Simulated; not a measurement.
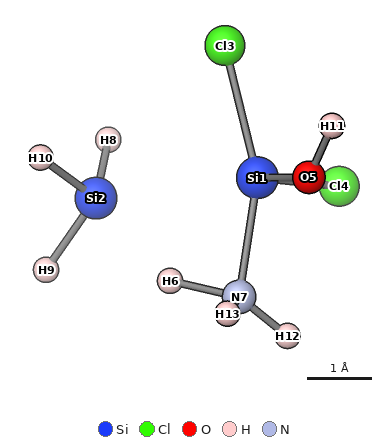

The input geometry (ball-and-stick view, seen at an oblique angle; atoms are numbered from 1 in the order of the input). Bond lengths as drawn: Cl–Si 2.04 to 2.13 Å, H–N 1.02 to 1.29 Å, H–O 0.96 Å, H–Si 1.46 to 1.48 Å, N–Si 1.90 Å and O–Si 1.64 Å.

# Si$_{2}$NH$_{7}$Cl$_{2}$O: geometry relaxation

The run: geometry relaxation of Si$_{2}$NH$_{7}$Cl$_{2}$O. Method and program: RKS PBE0-D4/def2-SVP.

The input holds or restrains some coordinates. Figures and captions count atoms from 1; the log counts them from 0 in places.

**The input**
```yaml
crystal:
  periodic: [false, false, false]
  atoms:
    - {symbol: Si, position_ang: [-0.801700, -0.504300, 0.159800]}
    - {symbol: Si, position_ang: [1.572900, 0.774400, 0.873400]}
    - {symbol: Cl, position_ang: [-1.336800, -0.144700, 2.190400]}
    - {symbol: Cl, position_ang: [-0.329900, -2.487300, 0.187800]}
    - {symbol: O, position_ang: [-2.287900, -0.251000, -0.483000]}
    - {symbol: H, position_ang: [0.952400, 0.304400, -0.820900]}
    - {symbol: N, position_ang: [-0.036600, -0.125300, -1.537000]}
    - {symbol: H, position_ang: [1.905300, -0.085300, 2.004800]}
    - {symbol: H, position_ang: [2.869000, 1.055400, 0.222000]}
    - {symbol: H, position_ang: [1.092400, 2.061500, 1.377400]}
    - {symbol: H, position_ang: [-3.083500, -0.314000, 0.046000]}
    - {symbol: H, position_ang: [0.009600, -0.905500, -2.195500]}
    - {symbol: H, position_ang: [-0.525200, 0.621700, -2.025100]}
basis:
  gaussian: {orbitals: def2-SVP}
hamiltonian: {xc: pbe0, dispersion: d4}
relax: {f_tol: 0.04, max_steps: 150, escape_saddle: false, constraints: [{distance: [0, 6]}, {distance: [1, 5]}, {distance: [0, 1]}, {distance: [5, 6]}]}
```

Run as:
```bash
dft run in.yaml --threads 5 --pin off --events-out ev --progress --plain --max-ram 66560MiB --backend cpu
```

**Output**
```
Functional definition: PBE0
  name "PBE0"
  cite "Adamo & Barone, J. Chem. Phys. 110, 6158 (1999) doi:10.1063/1.478522"
  cite "Perdew, Burke & Ernzerhof, Phys. Rev. Lett. 77, 3865 (1996) doi:10.1103/PhysRevLett.77.3865"
  parent pbe
  parameter a = 0.25
  parameter kappa = 0.804
  parameter beta = 0.06672455060314922
  exchange = (1 - a)*pbe_x(kappa = kappa, mu = beta*pi^2/3) + a*exact_x
  correlation = pbe_c(beta = beta)
1379 factors; integrals over basis functions are off by at most 3.5e-4 eV
mean field evaluation 1: about -44412.1000 eV, gradient 6.1e1 eV
mean field evaluation 2: about -44400.3993 eV, gradient 9.7e1 eV
mean field evaluation 4: about -44419.1852 eV, gradient 2.7e0 eV
mean field evaluation 8: about -44419.2162 eV, gradient 7.0e-2 eV
mean field evaluation 16: about -44419.2162 eV, gradient 2.5e-5 eV
mean field -44419.21618344 eV, -1632.3760863154 hartree, gradient 2.5e-5 eV, S^2 0.000000; 0 other end points of the search recorded, 0 dependent functions left out
the calculation of the forces begins
reference -44419.21621185 eV, -1632.3760873593 hartree; 42, 42 occupied and 93, 93 virtual orbitals, 1379 factors
relax step   1: F+E_penalty+E_count = -44419.58014987 eV  Δ(F+E_penalty+E_count) = +0.000e0 eV  max|allowed force component| = 7.976e-1 eV/Å  Δτ_max = 0.0000 Å  (28 SCF iters, accepted)
  distance Si 0 - N 6 held at 1.899513 Å   reaction = -3.2069e-1 eV/Å
  distance Si 1 - H 5 held at 1.864557 Å   reaction = -7.1110e-1 eV/Å
  distance Si 0 - Si 1 held at 2.789807 Å   reaction = +9.6793e-1 eV/Å
  distance H 5 - N 6 held at 1.294435 Å   reaction = +1.7127e0 eV/Å
these checks for a lower state are left out or cut short: starts, cluster_reference, orbital_swaps, neighbouring_geometries, increment
1379 factors; integrals over basis functions are off by at most 3.9e-4 eV
mean field -44419.33225191 eV, -1632.3803517530 hartree, gradient 7.5e-6 eV, S^2 0.000000; 0 other end points of the search recorded, 0 dependent functions left out
[... from here on the field's lines of each further geometry are left out, up to the last ...]
relax step   2: F+E_penalty+E_count = -44419.69566978 eV  Δ(F+E_penalty+E_count) = -1.155e-1 eV  max|allowed force component| = 5.817e-1 eV/Å  Δτ_max = 0.1643 Å  (30 SCF iters, accepted)
relax step   3: F+E_penalty+E_count = -44419.73881679 eV  Δ(F+E_penalty+E_count) = -4.315e-2 eV  max|allowed force component| = 3.066e-1 eV/Å  Δτ_max = 0.0657 Å  (26 SCF iters, accepted)
relax step   4: F+E_penalty+E_count = -44419.75067676 eV  Δ(F+E_penalty+E_count) = -1.186e-2 eV  max|allowed force component| = 2.572e-1 eV/Å  Δτ_max = 0.0306 Å  (26 SCF iters, accepted)
relax step   5: F+E_penalty+E_count = -44419.76910927 eV  Δ(F+E_penalty+E_count) = -1.843e-2 eV  max|allowed force component| = 6.578e-2 eV/Å  Δτ_max = 0.0918 Å  (26 SCF iters, accepted)
relax step   6: F+E_penalty+E_count = -44419.77339370 eV  Δ(F+E_penalty+E_count) = -4.284e-3 eV  max|allowed force component| = 6.738e-2 eV/Å  Δτ_max = 0.0475 Å  (26 SCF iters, accepted)
relax step   7: F+E_penalty+E_count = -44419.74730331 eV  Δ(F+E_penalty+E_count) = +2.609e-2 eV  max|allowed force component| = 5.232e-1 eV/Å  Δτ_max = 0.1999 Å  (28 SCF iters, rejected (line search))
relax step   8: F+E_penalty+E_count = -44419.78116364 eV  Δ(F+E_penalty+E_count) = -7.770e-3 eV  max|allowed force component| = 5.685e-2 eV/Å  Δτ_max = 0.0999 Å  (28 SCF iters, accepted)
relax step   9: F+E_penalty+E_count = -44419.78469808 eV  Δ(F+E_penalty+E_count) = -3.534e-3 eV  max|allowed force component| = 1.053e-1 eV/Å  Δτ_max = 0.0971 Å  (25 SCF iters, accepted)
relax step  10: F+E_penalty+E_count = -44419.78278229 eV  Δ(F+E_penalty+E_count) = +1.916e-3 eV  max|allowed force component| = 1.472e-1 eV/Å  Δτ_max = 0.0715 Å  (26 SCF iters, rejected (line search))
relax step  11: F+E_penalty+E_count = -44419.78672575 eV  Δ(F+E_penalty+E_count) = -2.028e-3 eV  max|allowed force component| = 6.144e-2 eV/Å  Δτ_max = 0.0348 Å  (25 SCF iters, accepted)
relax step  12: F+E_penalty+E_count = -44419.78742409 eV  Δ(F+E_penalty+E_count) = -6.983e-4 eV  max|allowed force component| = 5.372e-2 eV/Å  Δτ_max = 0.0280 Å  (25 SCF iters, accepted)
relax step  13: F+E_penalty+E_count = -44419.78812870 eV  Δ(F+E_penalty+E_count) = -7.046e-4 eV  max|allowed force component| = 5.990e-2 eV/Å  Δτ_max = 0.0303 Å  (25 SCF iters, accepted)
relax step  14: F+E_penalty+E_count = -44419.78858441 eV  Δ(F+E_penalty+E_count) = -4.557e-4 eV  max|allowed force component| = 4.165e-2 eV/Å  Δτ_max = 0.0211 Å  (26 SCF iters, accepted)
the calculation of the forces begins
reference -44419.42830750 eV, -1632.3838817309 hartree; 42, 42 occupied and 93, 93 virtual orbitals, 1379 factors
relax step  15: F+E_penalty+E_count = -44419.78882272 eV  Δ(F+E_penalty+E_count) = -2.383e-4 eV  max|allowed force component| = 2.278e-2 eV/Å  Δτ_max = 0.0145 Å  (24 SCF iters, accepted)
  distance Si 0 - N 6 held at 1.899513 Å   reaction = -3.2140e-1 eV/Å
  distance Si 1 - H 5 held at 1.864557 Å   reaction = -7.8657e-1 eV/Å
  distance Si 0 - Si 1 held at 2.789807 Å   reaction = +9.2632e-1 eV/Å
  distance H 5 - N 6 held at 1.294435 Å   reaction = +1.7852e0 eV/Å
1379 factors; integrals over basis functions are off by at most 3.7e-4 eV
mean field evaluation 96: about -44419.4283 eV, gradient 9.2e-6 eV
```

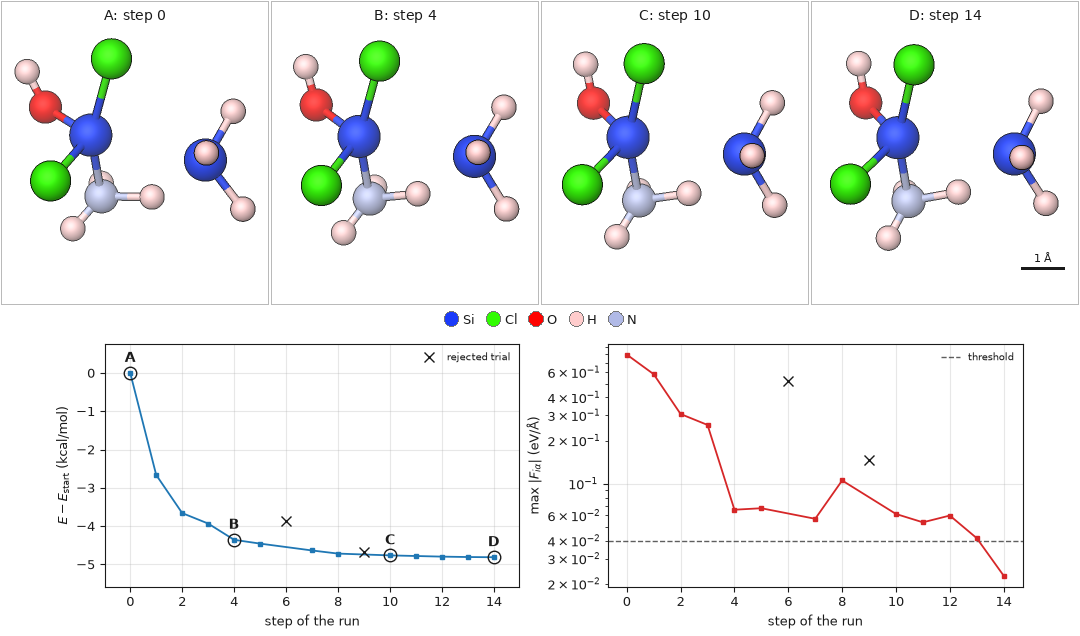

Frames of the restrained relaxation (ball-and-stick view, seen at an oblique angle) above the curves, on which the letters mark them (the first geometry is step 0 here and step 1 in the log).

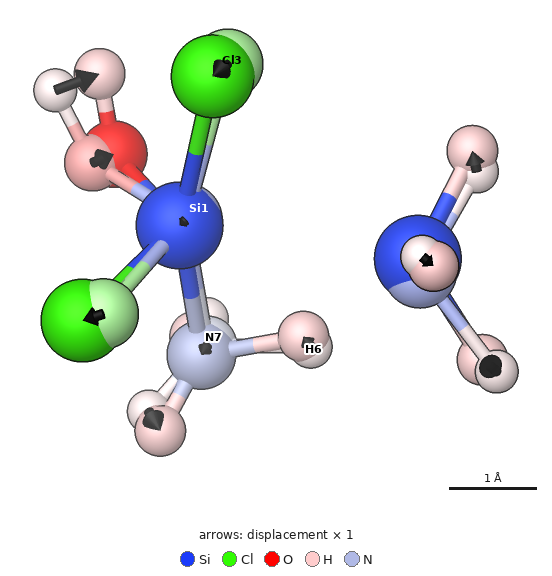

Start (faint) and end (solid) with the displacements as black arrows, at true length (ball-and-stick view, seen at an oblique angle). The two geometries are laid on each other by the best rigid fit. After 14 geometry steps the energy has fallen by 4.81 kcal/mol. The largest force component left free by the constraints goes from 0.8 to 0.023 eV/Å. The line search rejected the trial steps at points 6, 9 (counted from 0) and went back. The largest move after the best rigid fit is that of H11, 0.56 Å. By element the largest moves are H 0.56 Å, Cl 0.31 Å, O 0.31 Å, N 0.16 Å, Si 0.15 Å. Among the contacts that change: Si1–Cl4 2.039 → 2.080 Å, Si2–H9 1.478 → 1.510 Å, Si2–H10 1.463 → 1.495 Å, Si1–O5 1.639 → 1.663 Å. Among the angles that change: Si1–O5–H11 121.8° → 112.5°, Cl4–Si1–O5 111.4° → 120.1°, Si1–N7–H6 83.1° → 76.0°. (Atoms are counted from 1 in the order of the input.)

```
mean field -44419.42827884 eV, -1632.3838806776 hartree, gradient 9.2e-6 eV, S^2 0.000000; 1 other end points of the search recorded, 0 dependent functions left out
the calculation of the forces begins
reference -44419.42830750 eV, -1632.3838817309 hartree; 42, 42 occupied and 93, 93 virtual orbitals, 1379 factors
Total energy: -44419.78885138 eV, -1632.3971314739 hartree
Atom 0 at    -0.803017    -0.586733     0.112755 Å, force     0.599847     0.423452     0.550187 eV/Å
Atom 1 at     1.449361     0.837524     0.938169 Å, force    -0.504582    -0.221092     0.428583 eV/Å
Atom 2 at    -1.304499    -0.456940     2.196438 Å, force    -0.001403     0.007767     0.015466 eV/Å
Atom 3 at    -0.458967    -2.636285     0.021713 Å, force     0.003508    -0.006814    -0.003263 eV/Å
Atom 4 at    -2.231025     0.046764    -0.458189 Å, force     0.013859     0.001285    -0.022783 eV/Å
Atom 5 at     0.838122     0.253064    -0.723566 Å, force    -1.392687    -0.970303    -1.874471 eV/Å
Atom 6 at     0.012651    -0.269010    -1.573035 Å, force     1.275563     0.780968     0.882159 eV/Å
Atom 7 at     2.063822    -0.039450     1.977200 Å, force     0.000823    -0.005235     0.003370 eV/Å
Atom 8 at     2.553605     1.254282    -0.004288 Å, force    -0.000607    -0.001251    -0.005545 eV/Å
Atom 9 at     0.910989     2.089457     1.552444 Å, force     0.001969    -0.008690    -0.004128 eV/Å
Atom 10 at    -2.887793     0.164551     0.238716 Å, force     0.005254    -0.005750     0.018163 eV/Å
Atom 11 at     0.325957    -1.073557    -2.119441 Å, force    -0.003375     0.015285     0.016050 eV/Å
Atom 12 at    -0.469207     0.416335    -2.158817 Å, force     0.001832    -0.009622    -0.003790 eV/Å
Dipole moment:    -0.010046     0.204403    -0.782087 e Å
```

**Trajectory as extended XYZ (Å, eV, eV/Å), 8 of the 15 frames kept, from step=1 to step=15**
```
13
Properties=species:S:1:pos:R:3:forces:R:3 step=1 energy=-44419.58015
Si   -0.8017   -0.5043    0.1598    0.6810   0.4122   0.5262
Si    1.5729    0.7744    0.8734   -0.6575  -0.1552   0.4417
Cl   -1.3368   -0.1447    2.1904    0.1899   0.1202  -0.0378
Cl   -0.3299   -2.4873    0.1878    0.3380  -0.6468   0.0023
O    -2.2879   -0.2510   -0.4830   -0.6361   0.3191  -0.7976
H     0.9524    0.3044   -0.8209   -1.7332  -0.9954  -1.4085
N    -0.0366   -0.1253   -1.5370    1.3603   0.5449   0.5976
H     1.9053   -0.0853    2.0048    0.1336  -0.4361   0.5349
H     2.8690    1.0554    0.2220    0.4145   0.0641  -0.4679
H     1.0924    2.0615    1.3774   -0.1750   0.6147   0.2444
H    -3.0835   -0.3140    0.0460   -0.0015  -0.0014   0.3795
H     0.0096   -0.9055   -2.1955    0.1787  -0.2572   0.0031
H    -0.5252    0.6217   -2.0251   -0.0926   0.4170  -0.0180
13
Properties=species:S:1:pos:R:3:forces:R:3 step=3 energy=-44419.73882
Si   -0.8065   -0.5218    0.1223    0.4305   0.1501   0.3132
Si    1.5253    0.7824    0.9252   -0.2197  -0.0382   0.3639
Cl   -1.2660   -0.1372    2.1716   -0.0682  -0.0498  -0.0066
Cl   -0.2602   -2.5225    0.1369    0.0141   0.0503   0.0375
O    -2.3227   -0.2303   -0.4864   -0.2365   0.1080  -0.1968
H     0.8838    0.2241   -0.7341   -1.2381  -0.6080  -1.4652
N    -0.0288   -0.1532   -1.5710    0.8848   0.4060   0.5430
H     1.9220   -0.0889    2.0730   -0.0058   0.0116  -0.0466
H     2.7798    1.0394    0.1164   -0.0748  -0.0110   0.0075
H     1.0637    2.1165    1.4282    0.0221  -0.0336  -0.0221
H    -3.0805   -0.2127    0.1120    0.3066  -0.0351   0.0997
H     0.0596   -0.9326   -2.2370    0.0575   0.0734   0.2226
H    -0.4695    0.6368   -2.0571    0.1275  -0.0237   0.1497
13
Properties=species:S:1:pos:R:3:forces:R:3 step=5 energy=-44419.76911
Si   -0.8148   -0.5311    0.1143    0.4527   0.3597   0.3522
Si    1.5027    0.7935    0.9252   -0.4207  -0.1167   0.3832
Cl   -1.3191   -0.2237    2.1734    0.0026  -0.0110  -0.0017
Cl   -0.2448   -2.5217    0.1288   -0.0161  -0.0466  -0.0201
O    -2.3251   -0.1769   -0.4893    0.0009   0.0298  -0.0460
H     0.8691    0.1958   -0.7234   -1.2760  -0.6577  -1.6204
N    -0.0278   -0.1787   -1.5783    1.1960   0.5365   0.9992
H     1.9344   -0.0826    2.0552    0.0050   0.0321  -0.0224
H     2.7178    1.0596    0.0690   -0.0129  -0.0068  -0.0104
H     1.0380    2.1241    1.4293    0.0196  -0.0225   0.0057
H    -3.0185   -0.1322    0.1797    0.0622  -0.0222   0.0430
H     0.0990   -0.9625   -2.2213    0.0053  -0.0301  -0.0420
H    -0.4108    0.6366   -2.0624   -0.0185  -0.0444  -0.0202
13
Properties=species:S:1:pos:R:3:forces:R:3 step=7 energy=-44419.74730 accepted=F
Si   -0.8225   -0.5363    0.1160    0.9124  -0.1610   0.4588
Si    1.4603    0.8349    0.9476   -0.3956  -0.1828   0.3104
Cl   -1.2723   -0.3670    2.2227   -0.1604   0.0214  -0.2994
Cl   -0.4265   -2.5962    0.0227    0.0143   0.3104   0.0891
O    -2.2979   -0.0825   -0.4982    0.0552   0.1387   0.3810
H     0.8767    0.2386   -0.7199   -1.4673  -0.9489  -1.9207
N     0.0065   -0.2169   -1.5630    1.3614   0.7157   0.6734
H     1.9789   -0.0367    2.0402    0.0068   0.0065   0.0116
H     2.6243    1.1282    0.0220   -0.0559  -0.0092   0.0311
H     1.0072    2.1569    1.4753   -0.0344  -0.0077   0.0232
H    -2.9285   -0.0286    0.2289   -0.2855   0.0601  -0.0319
H     0.2037   -1.0226   -2.1652    0.0640   0.0134   0.1507
H    -0.4099    0.5280   -2.1290   -0.0150   0.0434   0.1226
13
Properties=species:S:1:pos:R:3:forces:R:3 step=9 energy=-44419.78470
Si   -0.8141   -0.5643    0.1178    0.5865   0.3228   0.5696
Si    1.4617    0.8236    0.9410   -0.4813  -0.2062   0.4512
Cl   -1.3420   -0.4142    2.1986    0.0168   0.0235  -0.0628
Cl   -0.3934   -2.6026    0.0477   -0.0065   0.0490  -0.0095
O    -2.2726   -0.0190   -0.4759    0.0686  -0.0070   0.1044
H     0.8708    0.2296   -0.7247   -1.5289  -0.9686  -1.9552
N     0.0042   -0.2377   -1.5650    1.4221   0.7591   0.7882
H     2.0450   -0.0271    2.0218   -0.0309   0.0102  -0.0279
H     2.5913    1.1656   -0.0070   -0.0413  -0.0073   0.0124
H     0.9675    2.1204    1.4963   -0.0003  -0.0010   0.0038
H    -2.9328    0.0565    0.2252   -0.0064   0.0116  -0.0374
H     0.2472   -1.0376   -2.1585   -0.0255   0.0919   0.1053
H    -0.4328    0.5067   -2.1173    0.0270  -0.0780   0.0578
13
Properties=species:S:1:pos:R:3:forces:R:3 step=11 energy=-44419.78673
Si   -0.8079   -0.5755    0.1162    0.5681   0.4334   0.5618
Si    1.4553    0.8313    0.9420   -0.5003  -0.2354   0.4295
Cl   -1.3257   -0.4281    2.1973    0.0014  -0.0001  -0.0149
Cl   -0.4179   -2.6180    0.0343    0.0016   0.0325  -0.0069
O    -2.2577    0.0017   -0.4684    0.0590  -0.0220   0.0613
H     0.8716    0.2298   -0.7235   -1.5183  -0.9598  -1.9399
N     0.0114   -0.2463   -1.5656    1.3698   0.7378   0.8226
H     2.0428   -0.0274    2.0133   -0.0042   0.0169  -0.0204
H     2.5731    1.1887   -0.0129   -0.0146  -0.0017   0.0247
H     0.9496    2.1186    1.5095   -0.0005  -0.0099  -0.0040
H    -2.9183    0.0877    0.2307    0.0107   0.0046  -0.0250
H     0.2619   -1.0487   -2.1502   -0.0012   0.0613   0.0614
H    -0.4383    0.4863   -2.1227    0.0286  -0.0574   0.0496
13
Properties=species:S:1:pos:R:3:forces:R:3 step=13 energy=-44419.78813
Si   -0.8036   -0.5860    0.1148    0.5650   0.4755   0.5365
Si    1.4502    0.8360    0.9403   -0.5004  -0.2165   0.4231
Cl   -1.3082   -0.4511    2.1976   -0.0057  -0.0076   0.0084
Cl   -0.4492   -2.6335    0.0180   -0.0007   0.0001   0.0085
O    -2.2381    0.0353   -0.4602    0.0548  -0.0273   0.0169
H     0.8580    0.2380   -0.7235   -1.4598  -0.9683  -1.9029
N     0.0151   -0.2629   -1.5685    1.2986   0.7738   0.8463
H     2.0576   -0.0294    1.9937    0.0016   0.0050  -0.0022
H     2.5582    1.2348   -0.0078   -0.0074  -0.0054   0.0111
H     0.9177    2.1017    1.5324    0.0040  -0.0185  -0.0045
H    -2.8980    0.1421    0.2361    0.0160  -0.0049   0.0028
H     0.2958   -1.0685   -2.1322    0.0056   0.0320   0.0271
H    -0.4554    0.4436   -2.1406    0.0284  -0.0379   0.0290
13
Properties=species:S:1:pos:R:3:forces:R:3 step=15 energy=-44419.78882
Si   -0.8030   -0.5867    0.1128    0.5998   0.4235   0.5502
Si    1.4494    0.8375    0.9382   -0.5046  -0.2211   0.4286
Cl   -1.3045   -0.4569    2.1964   -0.0014   0.0078   0.0155
Cl   -0.4590   -2.6363    0.0217    0.0035  -0.0068  -0.0033
O    -2.2310    0.0468   -0.4582    0.0139   0.0013  -0.0228
H     0.8381    0.2531   -0.7236   -1.3927  -0.9703  -1.8745
N     0.0127   -0.2690   -1.5730    1.2756   0.7810   0.8822
H     2.0638   -0.0394    1.9772    0.0008  -0.0052   0.0034
H     2.5536    1.2543   -0.0043   -0.0006  -0.0013  -0.0055
H     0.9110    2.0895    1.5524    0.0020  -0.0087  -0.0041
H    -2.8878    0.1646    0.2387    0.0053  -0.0057   0.0182
H     0.3260   -1.0736   -2.1194   -0.0034   0.0153   0.0160
H    -0.4692    0.4163   -2.1588    0.0018  -0.0096  -0.0038
```

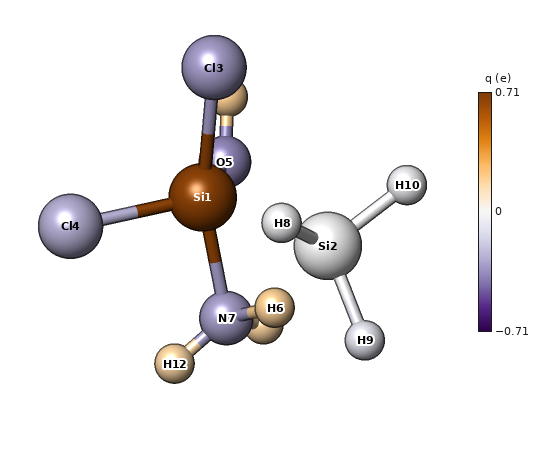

Mulliken charges, as the colour of each atom (ball-and-stick view, seen at a tilt; atoms are numbered from 1 in the order of the input; Mulliken charges depend strongly on the basis). By element: Si −0.01 to +0.67, Cl −0.32 to −0.26, O −0.37, H −0.07 to +0.20 and N −0.31 e.

**Summary**

```csv
quantity,value
outcome,converged under the restraints of the input
total energy,−44419.7889 eV
mean-field energy,−44419.4283 eV
dispersion energy,−0.3605 eV
SCF solution under orbital rotations,stable
"largest force (length of the vector) at the end, held atoms and coordinates included",2.529 eV/Å
dipole moment,3.88 D
hardware,"5 CPU threads, shared host"
wall time,69 s (CPU time 2.2 min)
peak memory,0.43 GiB
```

Hardware used: 5 threads of AMD EPYC 7R13. The machine was shared with other jobs. The program was a development build.
